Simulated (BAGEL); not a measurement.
**C4H4O (furan): HF/def2-SVP (density fitting with qzvpp-jkfit)**

Aim: the vertical ionisation energy of C4H4O (furan) at HF/def2-SVP (density fitting with qzvpp-jkfit), from 2 runs. 

Program for the calculation: BAGEL 1.2.2.

2 further runs of the same task are left out: 2 set aside as unsound or not needed.

**Experimental background.**

NIST CCCBDB quotes, for the gas: dipole moment 0.66 D.

The results are compared with them further down.

## 1. The system as given

The species is C4H4O (9 atoms), meant as a singlet with charge 0. SMILES: `c1ccoc1`. Geometry: relaxed at PBE0-D4/def2-TZVP.

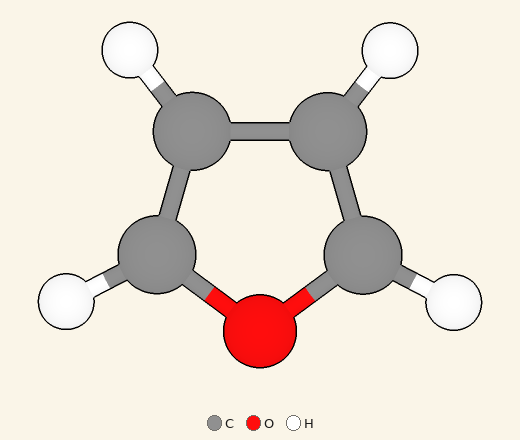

Viewed from a chosen angle; carbon grey, oxygen red, hydrogen white.

## 2. The energy at HF/def2-SVP (density fitting with qzvpp-jkfit)

The input, calc.json:

```json
{ "bagel" : [

{
  "title" : "molecule",
  "basis" : "svp",
  "df_basis" : "qzvpp-jkfit",
  "angstrom" : "true",
  "geometry" : [
    { "atom" : "C", "xyz" : [       0.281100,       0.977400,      -0.084000 ] },
    { "atom" : "C", "xyz" : [       0.817600,      -0.248800,      -0.579600 ] },
    { "atom" : "C", "xyz" : [      -0.000500,      -1.224800,      -0.122600 ] },
    { "atom" : "O", "xyz" : [      -1.001000,      -0.697400,       0.616400 ] },
    { "atom" : "C", "xyz" : [      -0.817300,       0.641100,       0.630900 ] },
    { "atom" : "H", "xyz" : [       0.663600,       1.973100,      -0.240900 ] },
    { "atom" : "H", "xyz" : [       1.694300,      -0.382300,      -1.192800 ] },
    { "atom" : "H", "xyz" : [      -0.006600,      -2.296600,      -0.230700 ] },
    { "atom" : "H", "xyz" : [      -1.542600,       1.212000,       1.186300 ] }
  ]
},

{ "title" : "hf" },

{ "title" : "print", "file" : "orbitals.molden", "orbitals" : "true" }

]}
```

The run is started by

```sh
$ BAGEL_NUM_THREADS=1 BAGEL calc.json > calc.out
```

What it wrote:

```text
* using 1 threads per process

  ===============================================================
  ===============================================================

  *** Geometry ***

  { "atom" : "C", "xyz" : [      0.531202,      1.847018,     -0.158737 ] },
  { "atom" : "C", "xyz" : [      1.545040,     -0.470164,     -1.095285 ] },
  { "atom" : "C", "xyz" : [     -0.000945,     -2.314537,     -0.231680 ] },
  { "atom" : "O", "xyz" : [     -1.891616,     -1.317895,      1.164827 ] },
  { "atom" : "C", "xyz" : [     -1.544473,      1.211503,      1.192228 ] },
  { "atom" : "H", "xyz" : [      1.254022,      3.728619,     -0.455235 ] },
  { "atom" : "H", "xyz" : [      3.201763,     -0.722442,     -2.254065 ] },
  { "atom" : "H", "xyz" : [     -0.012472,     -4.339945,     -0.435960 ] },
  { "atom" : "H", "xyz" : [     -2.915092,      2.290348,      2.241782 ] },

  Number of auxiliary basis functions:      449

  Since a DF basis is specified, we compute 2- and 3-index integrals:
    o Being stored without compression. Storage requirement is 0.029 GB

  Number of basis functions:       90
  Number of electrons      :       36

    * METHOD: MOLECULE                             0.18

  *** RHF ***

  === Nuclear Repulsion ===
   161.7916438937

      * DIIS with orbital gradients will be used.

  === RHF iteration (svp) ===
      0       -228.32087700          0.01361877           0.05
      1       -228.43428409          0.00647047           0.05
      2       -228.45265922          0.00153641           0.05
      3       -228.45427480          0.00039216           0.05
      4       -228.45435631          0.00011578           0.05
      5       -228.45436485          0.00003130           0.05
      6       -228.45436594          0.00001887           0.05
      7       -228.45436634          0.00000456           0.05
      8       -228.45436638          0.00000121           0.05
      9       -228.45436639          0.00000042           0.05
     10       -228.45436639          0.00000019           0.05
     11       -228.45436639          0.00000006           0.05
     12       -228.45436639          0.00000003           0.05
     13       -228.45436639          0.00000001           0.05
    * SCF iteration converged.

    * Permanent dipole moment:
           (   -0.222772,    -0.152621,     0.136309) a.u.

    * METHOD: HF                                   0.88

    * METHOD: PRINT                                0.01

  ===============================================================
```

It took 1.2 s on 1 thread of Arm Neoverse V2, shared host.

## 3. The doublet cation, same level

The input, input.json:

```json
{ "bagel" : [

{
  "title" : "molecule",
  "basis" : "svp",
  "df_basis" : "qzvpp-jkfit",
  "angstrom" : true,
  "geometry" : [
    { "atom" : "C", "xyz" : [       0.281100,       0.977400,      -0.084000 ] },
    { "atom" : "C", "xyz" : [       0.817600,      -0.248800,      -0.579600 ] },
    { "atom" : "C", "xyz" : [      -0.000500,      -1.224800,      -0.122600 ] },
    { "atom" : "O", "xyz" : [      -1.001000,      -0.697400,       0.616400 ] },
    { "atom" : "C", "xyz" : [      -0.817300,       0.641100,       0.630900 ] },
    { "atom" : "H", "xyz" : [       0.663600,       1.973100,      -0.240900 ] },
    { "atom" : "H", "xyz" : [       1.694300,      -0.382300,      -1.192800 ] },
    { "atom" : "H", "xyz" : [      -0.006600,      -2.296600,      -0.230700 ] },
    { "atom" : "H", "xyz" : [      -1.542600,       1.212000,       1.186300 ] }
  ]
},

{ "title" : "uhf", "charge" : 1, "nopen" : 1 },

{ "title" : "print", "file" : "orbitals.molden", "orbitals" : true }

]}
```

The run is started by

```sh
$ BAGEL_NUM_THREADS=1 BAGEL input.json > input.out
```

What it wrote:

```text
* using 1 threads per process

  ===============================================================
  ===============================================================

  *** Geometry ***

  { "atom" : "C", "xyz" : [      0.531202,      1.847018,     -0.158737 ] },
  { "atom" : "C", "xyz" : [      1.545040,     -0.470164,     -1.095285 ] },
  { "atom" : "C", "xyz" : [     -0.000945,     -2.314537,     -0.231680 ] },
  { "atom" : "O", "xyz" : [     -1.891616,     -1.317895,      1.164827 ] },
  { "atom" : "C", "xyz" : [     -1.544473,      1.211503,      1.192228 ] },
  { "atom" : "H", "xyz" : [      1.254022,      3.728619,     -0.455235 ] },
  { "atom" : "H", "xyz" : [      3.201763,     -0.722442,     -2.254065 ] },
  { "atom" : "H", "xyz" : [     -0.012472,     -4.339945,     -0.435960 ] },
  { "atom" : "H", "xyz" : [     -2.915092,      2.290348,      2.241782 ] },

  Number of auxiliary basis functions:      449

  Since a DF basis is specified, we compute 2- and 3-index integrals:
    o Being stored without compression. Storage requirement is 0.029 GB

  Number of basis functions:       90
  Number of electrons      :       36

    * METHOD: MOLECULE                             0.18

  *** Open-shell HF ***

  === Nuclear Repulsion ===
   161.7916438937

      * DIIS with orbital gradients will be used.

  === UHF iteration (svp) ===
      0       -228.04758115          0.02482803           0.11
      1       -228.15177515          0.01118978           0.11
      2       -228.16548801          0.00580572           0.11
      3       -228.17060219          0.00116945           0.11
      4       -228.17140542          0.00052735           0.11
      5       -228.17159334          0.00022359           0.11
      6       -228.17181667          0.00007527           0.11
      7       -228.17183744          0.00001925           0.11
      8       -228.17183884          0.00000533           0.11
      9       -228.17183912          0.00000347           0.10
     10       -228.17183928          0.00000185           0.11
     11       -228.17183933          0.00000116           0.10
     12       -228.17183934          0.00000035           0.11
     13       -228.17183935          0.00000019           0.11
     14       -228.17183935          0.00000012           0.11
     15       -228.17183935          0.00000011           0.10
     16       -228.17183935          0.00000010           0.10
     17       -228.17183935          0.00000008           0.10
     18       -228.17183935          0.00000006           0.10
     19       -228.17183935          0.00000004           0.11
     20       -228.17183935          0.00000004           0.11
     21       -228.17183935          0.00000002           0.11
     22       -228.17183935          0.00000001           0.11
    * SCF iteration converged.

    * S^2 (UHF) is 0.8039

    * Permanent dipole moment:
           (   -0.442014,    -0.302156,     0.270519) a.u.

    * METHOD: UHF                                  2.55

    * METHOD: PRINT                                0.01

  ===============================================================
```

It took 2.9 s on 1 thread of Arm Neoverse V2, shared host.

## 4. Summary of results

At HF/def2-SVP (density fitting with qzvpp-jkfit):

```
                                          quantity          value
                       singlet C4H4O: total energy  -228.45437 Eh
                      singlet C4H4O: dipole moment         0.77 D
                        singlet C4H4O: HOMO energy       -8.79 eV
                        singlet C4H4O: LUMO energy        4.35 eV
                      singlet C4H4O: HOMO–LUMO gap       13.14 eV
                      doublet cation: total energy  -228.17184 Eh
                              doublet cation: ⟨S²⟩          0.804
vertical ionisation energy (to the doublet cation)       7.688 eV
```

**Reading.** The vertical ionisation energy comes to 7.69 eV (742 kJ/mol). −ε(HOMO) before ionisation, 8.79 eV, is 1.10 eV above this ionisation energy. At HF/def2-SVP: Experiment gives 0.66 D for the dipole moment (NIST CCCBDB), so the computed value is 0.11 D (16 %) too high.
